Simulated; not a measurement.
Single-point calculation of In$_{2}$O$_{3}$

In$_{2}$O$_{3}$ (R-3c, 10 atoms in the cell), computed with DFT LDA, scalar-relativistic, plane waves, PAW, no spin polarisation.

The structure derives from an entry of the Crystallography Open Database. It belongs to a series of runs on one base structure; here: the database's cell and atoms. Figures and captions count atoms from 1; the log counts them from 0 in places.

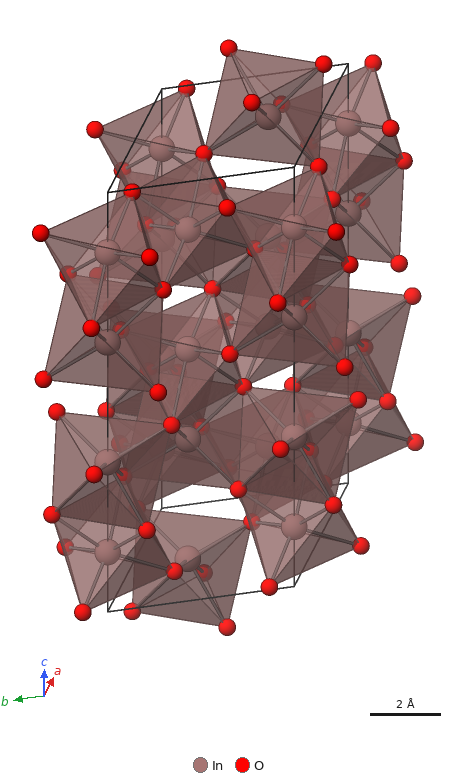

**Figure 1.** The structure (polyhedral view of the cell 3 times as large as that of the calculation, set on its symmetry axes, seen at an oblique angle; polyhedra are completed across the faces of the cell). An atom can appear more than once, as a periodic image.

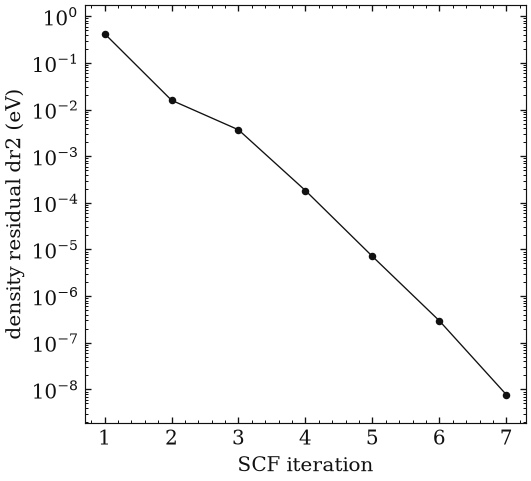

**Figure 2.** Convergence of the self-consistent field: density residual dr2 against the SCF iteration. The residual falls at every step.

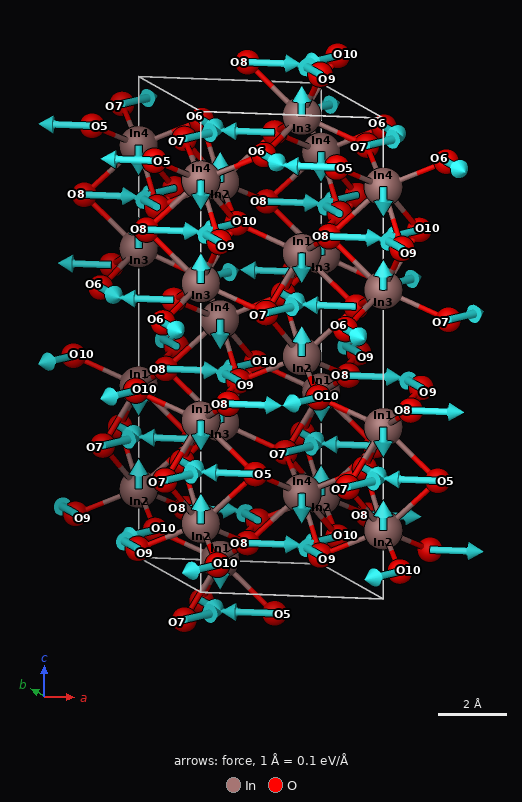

**Figure 3.** Forces on the atoms as teal arrows (ball-and-stick view of the cell 3 times as large as that of the calculation, set on its symmetry axes, seen slightly off an axis; bonded neighbours outside the cell are drawn too; atoms are numbered from 1 in the order of the input). The largest act on all 6 O atoms (0.17 eV/Å); all 4 In atoms (0.10 eV/Å). The geometry is not a stationary point of this energy.

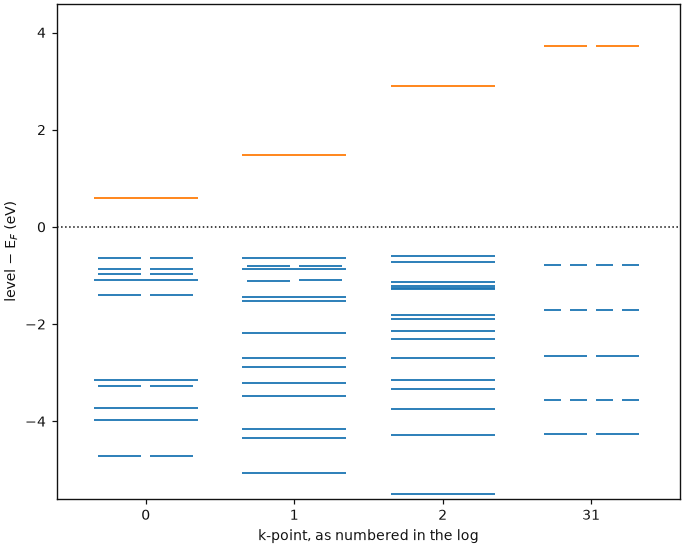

**Figure 4.** Kohn–Sham levels near the Fermi level (dotted) at the few k-points that the log prints; levels within 0.02 eV of each other stand side by side. Among these points the highest filled and lowest empty levels are 1.18 eV apart, which is the gap on the mesh.

The input and output of the run follow.

## The input
```yaml
crystal:
  lattice:
    - [2.7435, 1.5839604635, 4.8366666667]
    - [-2.7435, 1.5839604635, 4.8366666667]
    - [0.0, -3.167920927, 4.8366666667]
  atoms:
    - { symbol: In, position: [0.35731, 0.35731, 0.35731] }
    - { symbol: In, position: [0.14269, 0.14269, 0.14269] }
    - { symbol: In, position: [0.64269, 0.64269, 0.64269] }
    - { symbol: In, position: [0.85731, 0.85731, 0.85731] }
    - { symbol: O, position: [0.548, 0.952, 0.25] }
    - { symbol: O, position: [0.25, 0.548, 0.952] }
    - { symbol: O, position: [0.952, 0.25, 0.548] }
    - { symbol: O, position: [0.452, 0.048, 0.75] }
    - { symbol: O, position: [0.75, 0.452, 0.048] }
    - { symbol: O, position: [0.048, 0.75, 0.452] }
basis:
  ecutwfc: 420
kpoints:
  mp_grid: { grid: [6, 6, 6] }
hamiltonian:
  xc: lda
scf:
  occupations: { method: gaussian, width: 0.02 }
output:
  forces: true
  stress: true
  eigenvalues: true
  populations: true
```

Launched with:
```bash
dft run input.yaml --threads 2 --pin off --max-ram 5120MiB --backend cpu --events-out ev --progress --plain --runs-dir out
```

## The program's output
```
Engine: dft, aarch64-unknown-linux-gnu
Pseudopotentials: kind: paw
Pseudopotential: In, paw, valence charge 13, recommended cutoff 420 eV (normal), In.paw
Pseudopotential: O, paw, valence charge 6, recommended cutoff 420 eV (normal), O.paw
Functional definition: SPW92
  exchange = slater_x
  correlation = pw_c
Crystal: 10 atoms, lattice volume = 126.109 Å³
Basis set: ecut = 420 eV, 2453 PW (Γ)
Bands: 54, of which v1, the nominal top of the filled ones, is band 44 counted from 1 (43 counted from 0)
Symmetry: 12 space group operations
Space group: R-3c (ITA 167), of the structure as read, at distance tolerance 5.0e-5 Å
k-points: 32 of 216
Non-local potential: In, projectors of the file, l = 0: 2, l = 1: 2, l = 2: 2, l = 3: 2
Non-local potential: O, projectors of the file, l = 0: 2, l = 1: 2, l = 2: 1
PAW form: soft (Blöchl's): semilocal exchange-correlation on the pseudo side does not see the compensation charge
PAW frozen core: In, regenerated for the run's functional, and the local potential with it (the file was generated under x = pbe(κ = 0.804, μ = 0.2195149727645171), c = pbe(β = 0.06672455060314922))
PAW frozen core: O, regenerated for the run's functional, and the local potential with it (the file was generated under x = pbe(κ = 0.804, μ = 0.2195149727645171), c = pbe(β = 0.06672455060314922))
PAW one-centre angular grid: In, 590 points (default); XC on 64 Gauss nodes
PAW one-centre angular grid: O, 110 points (default); XC on 64 Gauss nodes
Initial density: superposition of atomic densities (neutral atoms: chi_scale 0, normalization atom), corrected by the library's trained network
Initial wavefunctions: pseudopotential atomic-orbital guess
Functional: x = slater, c = lda
SCF iter   1: F=—  HF=-25161.461538 eV  |F-HF|=—  |Δ(HF+E_count)|=         —  Δρ=1.99e-2  dr2=4.23e-1  ethr=1.77e-3  ⟨swp⟩=6.3  Hψ=7158  notcnv=0  defer=3
preconditioner: auto → Resta (q_TF=auto, 2.569 Å⁻¹)  ε∞=4.7  [insulator: Δε(μ)=0.990 eV  Ē_g=16.046 eV  σ=0.020 eV  W_gap=1.00  n_scr=32 (ndim 8)  ℏωp=31.0 eV  f_vac=0.019  D(μ)=0.00/eV (n_scr^D=0)  ε∞_Penn≈4.7]
SCF iter   2: F=—  HF=-25161.344579 eV  |F-HF|=—  |Δ(HF+E_count)|=   1.17e-1  Δρ=5.38e-3  dr2=1.58e-2  ethr=4.81e-4  ⟨swp⟩=2.2  Hψ=2780  notcnv=0  defer=149
SCF iter   3: F=—  HF=-25161.339122 eV  |F-HF|=—  |Δ(HF+E_count)|=   5.46e-3  Δρ=2.14e-3  dr2=3.67e-3  ethr=1.80e-5  ⟨swp⟩=2.1  Hψ=2954  notcnv=0  defer=149
SCF iter   4: F=—  HF=-25161.337901 eV  |F-HF|=—  |Δ(HF+E_count)|=   1.22e-3  Δρ=4.64e-4  dr2=1.83e-4  ethr=4.17e-6  ⟨swp⟩=2.0  Hψ=2841  notcnv=0  defer=149
SCF iter   5: F=—  HF=-25161.337879 eV  |F-HF|=—  |Δ(HF+E_count)|=   2.25e-5  Δρ=7.63e-5  dr2=7.11e-6  ethr=2.08e-7  ⟨swp⟩=1.0  Hψ=1579  notcnv=0  defer=149
SCF iter   6: F=—  HF=-25161.337886 eV  |F-HF|=—  |Δ(HF+E_count)|=   7.48e-6  Δρ=1.34e-5  dr2=2.96e-7  ethr=8.08e-9  ⟨swp⟩=2.6  Hψ=2758  notcnv=0  defer=149
SCF iter   7: F=-25161.337886 eV  HF=-25161.337886 eV  |F-HF|=3.38e-10  |Δ(HF+E_count)|=   7.79e-9  Δρ=2.33e-6  dr2=7.73e-9  ethr=1.14e-10  ⟨swp⟩=9.9  Hψ=7725  notcnv=0
SCF 1 converged in 7 iterations: F = -25161.337886 eV  dr2 = 7.73e-9
  greatest PAW one-centre occupation: 0.991 electrons in one spin orbital (limit 2), on the In atom at site 2 (counted from 0), in its partial waves of l = 2
SCF converged after 7 iterations
Free energy (F): -25161.337886 eV
Harris-Foulkes:  -25161.337886 eV  (|F-HF|=3.38e-10)
Internal energy: -25161.337886 eV  (E = F + TS)
E sigma→0 (E₀):  -25161.337886 eV
Fermi energy:    9.178440 eV
--- Per-component energies (eV) ---
  E_band       = 10.453673
  E_kinetic    = 2029.143026
  E_local      = -5865.963850  (includes V_loc(G=0)·N_el)
  E_nonlocal   = 1796.940417
  E_hartree    = 2238.383646
  E_xc         = -1282.306279
  E_vxc        = -956.611146  (∫ρ·V_xc dr)
  E_paw        = -16968.159942  (= ΣΔE_a)
  E_vpaw       = -1469.836211  (= ΣTr[D̂ρ^β])
  E_aug_tail   = 0.014790  (compensation charges beyond the density's cutoff)
  E_ewald      = -7111.109369
  E_core_change = 1.719675  (= ΣΔE_core)
  E_smearing   = -0.000000  (= −TS)
  E_closure    = -0.000000  (closes the sum)
  Σ components = -25161.337886   (vs F -25161.337886, Δ=0.00e0)
--- Forces (eV/Å), atoms counted from 1 ---
  atom   1  In     0.00000000    -0.00000000    -0.09531867
  atom   2  In     0.00000000     0.00000000     0.09531867
  atom   3  In     0.00000000     0.00000000     0.09531867
  atom   4  In    -0.00000000    -0.00000000    -0.09531867
  atom   5  O     -0.16696778    -0.00000000    -0.00000000
  atom   6  O      0.08348389    -0.14459833    -0.00000000
  atom   7  O      0.08348389     0.14459833    -0.00000000
  atom   8  O      0.16696778     0.00000000     0.00000000
  atom   9  O     -0.08348389     0.14459833     0.00000000
  atom  10  O     -0.08348389    -0.14459833     0.00000000
  max |Σ_I F_I| component: 2.78e-17 eV/Å
--- Stress (GPa, compression-positive) ---
       -3.090429       0.000000      -0.000000
        0.000000      -3.090429      -0.000000
       -0.000000      -0.000000      -3.416505
  P = ⅓ Tr σ = -3.1991 GPa (-31.991 kbar)
--- Band table (eV; the first three rows and the last of 32) ---
  k-point 0: bands = ["-8.8378", "-7.9161", "-7.9161", "-7.6737", "-7.6737", "-7.5680", "-3.6698", "-3.6698", "-3.5062", "-3.5062", "-3.4926", "-3.3683", "-3.3430", "-3.3430", "-3.2903", "-3.2903", "-3.2327", "-3.2327", "-3.1101", "-3.1101", "-3.1071", "-3.0959", "-2.7857", "-2.7857", "-2.0269", "-2.0269", "2.7988", "3.1803", "4.4566", "4.4566", "5.2132", "5.4578", "5.9024", "5.9024", "6.0190", "7.7841", "7.7841", "8.0941", "8.2152", "8.2152", "8.3112", "8.3112", "8.5426", "8.5426", "9.7668", "13.9975", "14.6635", "15.7473", "17.6067", "17.6363", "17.6363", "17.8979", "18.3303", "18.3303"]
  k-point 1: bands = ["-8.7561", "-7.9057", "-7.8997", "-7.7419", "-7.6921", "-7.6028", "-3.6496", "-3.6387", "-3.5251", "-3.5131", "-3.4752", "-3.3879", "-3.3300", "-3.3229", "-3.3099", "-3.2930", "-3.2459", "-3.2326", "-3.1347", "-3.1076", "-3.1056", "-3.0167", "-2.8168", "-2.7692", "-2.1538", "-2.0676", "2.9213", "3.1692", "4.1171", "4.8426", "5.0118", "5.7033", "5.9651", "6.3056", "6.4850", "7.0050", "7.6628", "7.7286", "8.0722", "8.0858", "8.3161", "8.3811", "8.3841", "8.5329", "10.6584", "14.3118", "14.5266", "15.4689", "16.5985", "17.1751", "17.9663", "18.0535", "18.7963", "18.9044"]
  k-point 2: bands = ["-8.5344", "-7.9492", "-7.8665", "-7.8512", "-7.7420", "-7.6804", "-3.6217", "-3.5815", "-3.5221", "-3.5008", "-3.4539", "-3.4081", "-3.3636", "-3.3414", "-3.3053", "-3.2952", "-3.2407", "-3.2194", "-3.1755", "-3.1091", "-3.1013", "-2.9398", "-2.7856", "-2.7209", "-2.3999", "-2.2129", "3.1879", "3.4165", "3.6749", "4.8997", "5.4321", "5.8378", "6.0327", "6.4720", "6.8699", "7.0332", "7.2935", "7.3589", "7.9083", "7.9315", "7.9626", "8.0463", "8.4486", "8.5894", "12.0790", "14.3026", "14.4762", "14.7629", "16.2605", "16.8028", "17.7396", "18.4381", "18.5647", "18.7326"]
  k-point 31: bands = ["-8.2462", "-8.2462", "-7.7984", "-7.7984", "-7.7984", "-7.7984", "-3.5522", "-3.5522", "-3.5456", "-3.5456", "-3.5456", "-3.5456", "-3.3616", "-3.3616", "-3.3616", "-3.3616", "-3.1271", "-3.1271", "-3.1271", "-3.1271", "-2.9989", "-2.9989", "-2.5001", "-2.5001", "-2.5001", "-2.5001", "3.4467", "3.4467", "4.9142", "4.9142", "5.6078", "5.6078", "5.6078", "5.6078", "6.5206", "6.5206", "7.4710", "7.4710", "7.4710", "7.4710", "8.3939", "8.3939", "8.3939", "8.3939", "12.8987", "12.8987", "15.5981", "15.5981", "16.6670", "16.6670", "18.1970", "18.1970", "18.1970", "18.1970"]
--- Löwdin populations: 10 sites ---
  site symbol       q [e]
     0     In     11.8743
     1     In     11.8743
     2     In     11.8743
     3     In     11.8743
     4      O      6.7054
     5      O      6.7054
     6      O      6.7054
     7      O      6.7054
     8      O      6.7054
     9      O      6.7054
  spilling = 0.003073 (of n_electrons = 88.000000)
```

## File populations.tsv
```
# site	symbol	l	j	q
# orbitals = lowdin
# n_electrons = 88.000000
# spilling = 0.003073
0	In	0_5S	-	0.702739
0	In	1_5P	-	1.185334
0	In	2_4D	-	9.986185
1	In	0_5S	-	0.702739
1	In	1_5P	-	1.185334
1	In	2_4D	-	9.986185
2	In	0_5S	-	0.702739
2	In	1_5P	-	1.185334
2	In	2_4D	-	9.986185
3	In	0_5S	-	0.702739
3	In	1_5P	-	1.185334
3	In	2_4D	-	9.986185
4	O	0_2S	-	1.709632
4	O	1_2P	-	4.995790
5	O	0_2S	-	1.709632
5	O	1_2P	-	4.995790
6	O	0_2S	-	1.709632
6	O	1_2P	-	4.995790
7	O	0_2S	-	1.709632
7	O	1_2P	-	4.995790
8	O	0_2S	-	1.709632
8	O	1_2P	-	4.995790
9	O	0_2S	-	1.709632
9	O	1_2P	-	4.995790
```

## Key numbers

```tsv
quantity	value
outcome	converged
space group (tolerance 0.01 Å)	R-3c (167)
electrons treated	88
free energy	−25161.3379 eV
Fermi energy	9.178 eV
gap on the k-point mesh	1.18 eV
pressure	−3.20 GPa
largest force (length of the vector)	0.167 eV/Å
hardware	2 threads of Arm Neoverse V1, 24 GiB of memory available, shared host
wall time	9.1 s (CPU time 18 s)
peak memory	0.48 GiB
```
